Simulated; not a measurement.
HgSe: single-point calculation

- system: HgSe (Fm-3m, 2 atoms in the cell)
- method: DFT, PBEsol, PAW with the program's default frozen-core files, fully relativistic files with spin-orbit coupling

The structure derives from a Materials Project entry. It belongs to a series of runs on one base structure; here: spin-orbit coupling on, PAW files. Figures and captions count atoms from 1; the log counts them from 0 in places.

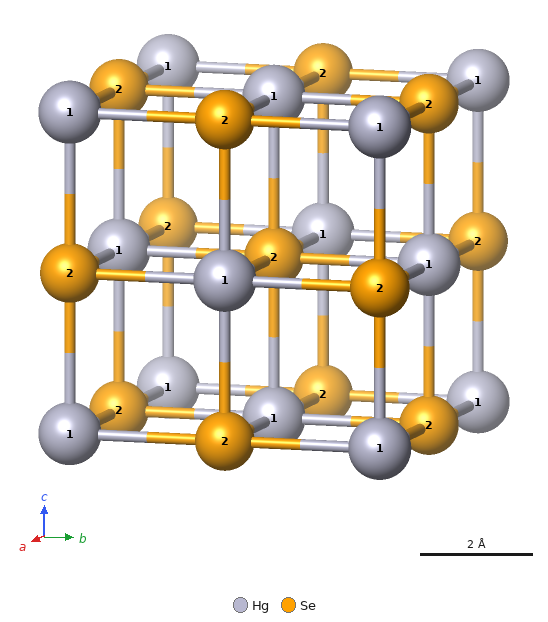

*The structure as given in the input (ball-and-stick view of the cell 4 times as large as that of the calculation, set on its symmetry axes, seen slightly off an axis; atoms are numbered from 1 in the order of the input).*

Near neighbours in the crystal (not all of them lie inside the picture): Hg has 6 Se at 2.90 Å; Se has 6 Hg at 2.90 Å.

### Input file
```yaml
crystal:
  lattice:
    - [0.0, 2.904612, 2.904612]
    - [2.904612, 0.0, 2.904612]
    - [2.904612, 2.904612, 0.0]
  atoms:
    - { symbol: Hg, position: [0.0, 0.0, 0.0] }
    - { symbol: Se, position: [0.5, 0.5, 0.5] }
kpoints:
  mp_grid: { grid: [10, 10, 10] }
  band_path:
    path:
      - [0.0, 0.0, 0.0]
      - [0.5, 0.0, 0.5]
      - [0.625, 0.25, 0.625]
      - [0.375, 0.375, 0.75]
      - [0.0, 0.0, 0.0]
      - [0.5, 0.5, 0.5]
      - [0.5, 0.25, 0.75]
      - [0.5, 0.0, 0.5]
    npoints: 5
scf:
  occupations: { method: fermi_dirac, width: 0.03 }
hamiltonian:
  xc: pbesol
  pseudopotentials: { kind: paw_fr }
output:
  forces: true
  stress: true
  eigenvalues: true
  efg: { contact_densities: true }
magnetization:
  noncollinear: true
  spin_orbit: true
```

Machine: 1 thread of an Arm (aarch64) CPU, shared host.

Launch command:
```bash
dft run input.yaml --threads 1 --pin off --max-ram 2048MiB --backend cpu --events-out ev --progress --plain --runs-dir out
```

### The program's output
```
Engine: dft, aarch64-unknown-linux-gnu
Pseudopotentials: kind: paw_fr
Pseudopotential: Hg, paw_fr, valence charge 20, recommended cutoff 420 eV (normal), Hg.paw#standard-fr
Pseudopotential: Se, paw_fr, valence charge 16, recommended cutoff 420 eV (normal), Se.paw#standard-fr
Functional definition: PBEsol
  exchange = pbesol_x
  correlation = pbesol_c
non-collinear run that drives no moment, with spin-orbit: no starting moment large enough to seed its density (crystal.atoms[].spin), no starting occupations that ask for one, no magnetisation constraint and no magnetic field, so the semilocal B_xc is pinned to zero
Crystal: 2 atoms, lattice volume = 49.011 Å³
Basis set: ecut = 420 eV, 941 PW (Γ), exchange–correlation on 60×60×60 points (8 copies of the dense FFT grid, shifted against one another)
Bands: 44, of which v1, the nominal top of the filled ones, is band 36 counted from 1 (35 counted from 0)
Symmetry: 48 space group operations + 48 with time reversal
Magnetic group: BNS 225.117 (UNI 1619), of the structure as read, at distance tolerance 3.7e-5 Å
k-points: 47 of 1000
Projection manifold: j_resolved (fully-relativistic pseudo-atomic orbitals)
Non-local potential: Hg, projectors of the file, l = 0: 3, l = 1: 4, l = 2: 4, l = 3: 2
Non-local potential: Se, projectors of the file, l = 0: 2, l = 1: 4, l = 2: 6, l = 3: 2
PAW form: soft (Blöchl's): semilocal exchange-correlation on the pseudo side does not see the compensation charge
PAW frozen core: Hg, regenerated for the run's functional, and the local potential with it (the file was generated under x = pbe(κ = 0.804, μ = 0.2195149727645171), c = pbe(β = 0.06672455060314922))
PAW frozen core: Se, regenerated for the run's functional, and the local potential with it (the file was generated under x = pbe(κ = 0.804, μ = 0.2195149727645171), c = pbe(β = 0.06672455060314922))
PAW one-centre angular grid: Hg, 590 points (default); XC on 64 Gauss nodes
PAW one-centre angular grid: Se, 590 points (default); XC on 96 Gauss nodes
Initial density: superposition of atomic densities (chi_scale 0.1, normalization cell, long waves kept (reshape's long-wave potential 0.00 eV rms))
Initial wavefunctions: pseudopotential atomic-orbital guess
Functional: x = pbesol(κ = 0.804, μ = 0.12345679012345678), c = pbesol(β = 0.046)
SCF iter   1: F=—  HF=-19132.588361 eV  |F-HF|=—  |Δ(HF+E_count)|=         —  Δρ=3.11e-2  dr2=5.36e-1  dr2_m=0.00e0 (ungated)  ethr=3.10e-3  |M|=0.00e0 ∫|m|=0.00e0 μB  |m|>n=0.0e0 m-floor=0.0e0 τ_xc=0.0e0  β_m=0.30  ⟨swp⟩=7.4  Hψ=4543  notcnv=0
preconditioner: auto → Kerker (q_TF=auto, 2.592 Å⁻¹)  [metal: Δε(μ)=0.068 eV  Ē_g=11.130 eV  σ=0.030 eV  W_gap=0.50  n_scr=14 (ndim 8)  ℏωp=22.5 eV  f_vac=0.031  D(μ)=0.72/eV (n_scr^D=0)]
spin=Noncollinear: Kerker preconditioning applied to the charge; magnetization (m_x, m_y, m_z) channels mix plain (no charge-response kernel on spin).
SCF iter   2: F=—  HF=-19132.481056 eV  |F-HF|=—  |Δ(HF+E_count)|=   1.07e-1  Δρ=2.17e-2  dr2=2.54e-1  dr2_m=0.00e0 (ungated)  ethr=1.49e-3  |M|=0.00e0 ∫|m|=0.00e0 μB  |m|>n=0.0e0 m-floor=0.0e0 τ_xc=0.0e0  β_m=0.60  ⟨swp⟩=2.0  Hψ=1321  notcnv=0  defer=156
preconditioner: auto → none  [insulator: Δε(μ)=0.086 eV  Ē_g=11.029 eV  σ=0.030 eV  W_gap=0.57  n_scr=14 (ndim 8)  ℏωp=22.5 eV  f_vac=0.031  D(μ)=0.54/eV (n_scr^D=0)  ε∞_Penn≈5.2]
SCF iter   3: F=—  HF=-19132.390890 eV  |F-HF|=—  |Δ(HF+E_count)|=   9.02e-2  Δρ=4.05e-3  dr2=3.22e-3  dr2_m=0.00e0 (ungated)  ethr=7.05e-4  |M|=0.00e0 ∫|m|=0.00e0 μB  |m|>n=0.0e0 m-floor=0.0e0 τ_xc=0.0e0  β_m=0.63  ⟨swp⟩=2.8  Hψ=1537  notcnv=0  defer=156
SCF iter   4: F=—  HF=-19132.389499 eV  |F-HF|=—  |Δ(HF+E_count)|=   1.39e-3  Δρ=1.04e-3  dr2=4.10e-4  dr2_m=0.00e0 (ungated)  ethr=8.96e-6  |M|=0.00e0 ∫|m|=0.00e0 μB  |m|>n=0.0e0 m-floor=0.0e0 τ_xc=0.0e0  β_m=0.66  ⟨swp⟩=2.0  Hψ=1955  notcnv=0  defer=156
SCF iter   5: F=—  HF=-19132.389374 eV  |F-HF|=—  |Δ(HF+E_count)|=   1.25e-4  Δρ=2.61e-4  dr2=2.79e-5  dr2_m=0.00e0 (ungated)  ethr=1.14e-6  |M|=0.00e0 ∫|m|=0.00e0 μB  |m|>n=0.0e0 m-floor=0.0e0 τ_xc=0.0e0  β_m=0.63  ⟨swp⟩=2.0  Hψ=1722  notcnv=0  defer=156
SCF iter   6: F=—  HF=-19132.389360 eV  |F-HF|=—  |Δ(HF+E_count)|=   1.38e-5  Δρ=8.28e-5  dr2=3.16e-6  dr2_m=0.00e0 (ungated)  ethr=7.75e-8  |M|=0.00e0 ∫|m|=0.00e0 μB  |m|>n=0.0e0 m-floor=0.0e0 τ_xc=0.0e0  β_m=0.63  ⟨swp⟩=2.1  Hψ=1661  notcnv=0  defer=156
SCF iter   7: F=-19132.389360 eV  HF=-19132.389360 eV  |F-HF|=2.86e-8  |Δ(HF+E_count)|=   4.04e-7  Δρ=1.42e-5  dr2=7.32e-8  dr2_m=0.00e0 (ungated)  ethr=2.78e-10  |M|=0.00e0 ∫|m|=0.00e0 μB  |m|>n=0.0e0 m-floor=0.0e0 τ_xc=0.0e0  ⟨swp⟩=8.3  Hψ=5003  notcnv=0
SCF 1 converged in 7 iterations: F = -19132.389360 eV  dr2 = 7.32e-8
  greatest PAW one-centre occupation: 1.000 electrons in one spin orbital (limit 2), on the Hg atom at site 0 (counted from 0), in its partial waves of l = 0
NSCF: frozen V_eff on 36 k-points
SCF converged after 7 iterations
Magnetization: |M| = 0.0000 μB,  M = (+0.0000, +0.0000, +0.0000) μB
Absolute magnetization: 0.0000 μB (∫|m|)
  site 0: m = (+0.0000, +0.0000, +0.0000) μB, |m| = 0.0000 μB  (R = 1.20 Å)
  site 1: m = (+0.0000, +0.0000, +0.0000) μB, |m| = 0.0000 μB  (R = 1.20 Å)
Free energy (F): -19132.389360 eV
Harris-Foulkes:  -19132.389360 eV  (|F-HF|=2.86e-8)
Internal energy: -19132.387099 eV  (E = F + TS)
E sigma→0 (E₀):  -19132.388229 eV
Entropy (-TS):   -0.002261 eV (-1.131 meV/atom)
Fermi energy:    10.534718 eV
--- Per-component energies (eV) ---
  E_band       = -808.778770
  E_kinetic    = 719.757090
  E_local      = -5003.264691  (includes V_loc(G=0)·N_el)
  E_nonlocal   = -529.970026
  E_hartree    = 2291.322496
  E_xc         = -321.120189
  E_vxc        = -358.303912  (∫ρ·V_xc dr)
  E_paw        = -11698.442084  (= ΣΔE_a)
  E_vpaw       = -219.647601  (= ΣTr[D̂ρ^β])
  E_aug_tail   = 0.000253  (compensation charges beyond the density's cutoff)
  E_ewald      = -4592.016578
  E_core_change = 1.346630  (= ΣΔE_core)
  E_smearing   = -0.002261  (= −TS)
  E_closure    = -0.000000  (closes the sum)
  Σ components = -19132.389360   (vs F -19132.389360, Δ=0.00e0)
--- Forces (eV/Å), atoms counted from 1 ---
  atom   1  Hg    -0.00000000     0.00000000    -0.00000000
  atom   2  Se     0.00000000    -0.00000000    -0.00000000
  max |Σ_I F_I| component: 8.55e-30 eV/Å
--- Stress (GPa, compression-positive) ---
       -4.928209      -0.000000      -0.000000
        0.000000      -4.928209       0.000000
       -0.000000       0.000000      -4.928209
  P = ⅓ Tr σ = -4.9282 GPa (-49.282 kbar)
--- PAW observables at the nuclei: V_zz in 10²¹ V/m², potentials from the cell's mean, atoms counted from 1 ---
  atom   1  Hg V_zz =    +0.000000   η = 0.0000   by run symmetry: forbidden
            electrostatic potential = -16881.758834 V   contact ρ = 14272065.799045 e/Å³
  atom   2  Se V_zz =    -0.000000   η = 0.0000   by run symmetry: forbidden
            electrostatic potential = -4713.886094 V   contact ρ = 262645.349439 e/Å³
--- Band table (eV; the first three rows and the last of 47) ---
  k-point 0: bands = ["-103.5071", "-103.5071", "-65.6007", "-65.6007", "-47.2548", "-47.2548", "-47.2548", "-47.2548", "-37.4401", "-37.4401", "-37.4401", "-37.4401", "-36.5454", "-36.5454", "-36.5454", "-36.5454", "-36.5450", "-36.5450", "-2.7273", "-2.7273", "3.2349", "3.2349", "3.2349", "3.2349", "5.0209", "5.0209", "5.0209", "5.0209", "5.0334", "5.0334", "9.0958", "9.0958", "9.1765", "9.1765", "9.7433", "9.7433", "9.7433", "9.7433", "18.5042", "18.5042", "19.6175", "19.6175", "19.6175", "19.6175"]
  k-point 1: bands = ["-103.5071", "-103.5071", "-65.6007", "-65.6007", "-47.2549", "-47.2549", "-47.2548", "-47.2548", "-37.4401", "-37.4401", "-37.4401", "-37.4401", "-36.5454", "-36.5454", "-36.5454", "-36.5454", "-36.5450", "-36.5450", "-2.6544", "-2.6544", "3.2202", "3.2202", "3.2320", "3.2320", "4.9626", "4.9626", "5.0135", "5.0135", "5.0357", "5.0357", "7.9896", "7.9896", "9.4621", "9.4621", "9.8356", "9.8356", "10.7151", "10.7151", "17.6510", "17.6510", "18.7634", "18.7634", "19.3099", "19.3099"]
  k-point 2: bands = ["-103.5071", "-103.5071", "-65.6007", "-65.6007", "-47.2552", "-47.2552", "-47.2549", "-47.2549", "-37.4400", "-37.4400", "-37.4400", "-37.4400", "-36.5454", "-36.5454", "-36.5453", "-36.5453", "-36.5449", "-36.5449", "-2.4514", "-2.4514", "3.1789", "3.1789", "3.2170", "3.2170", "4.8070", "4.8070", "5.0022", "5.0022", "5.0250", "5.0250", "6.8853", "6.8853", "9.7814", "9.7814", "10.0825", "10.0825", "11.9049", "11.9049", "16.3421", "16.3421", "17.5041", "17.5041", "18.1892", "18.1892"]
  k-point 46: bands = ["-103.5071", "-103.5071", "-65.6008", "-65.6008", "-47.2558", "-47.2558", "-47.2555", "-47.2555", "-37.4400", "-37.4400", "-37.4400", "-37.4400", "-36.5453", "-36.5453", "-36.5453", "-36.5453", "-36.5448", "-36.5448", "-1.8154", "-1.8154", "3.1728", "3.1728", "3.5693", "3.5693", "4.7438", "4.7438", "5.0868", "5.0868", "5.5593", "5.5593", "6.8470", "6.8470", "7.0986", "7.0986", "7.6519", "7.6519", "12.0738", "12.0738", "16.4443", "16.4443", "17.4019", "17.4019", "18.2564", "18.2564"]
```

### Summary

```tsv
quantity	value
outcome	converged
space group (tolerance 0.01 Å)	Fm-3m (225)
electrons treated	36
free energy	−19132.3894 eV
Fermi energy	10.535 eV
net moment of the cell	0.00 μB
integrated absolute moment	0.00 μB
pressure	−4.93 GPa
field gradient V_zz (10²¹ V/m²)	zero at all sites
largest force (length of the vector)	under 0.001 eV/Å
wall time	32 s
peak memory	0.74 GiB
```
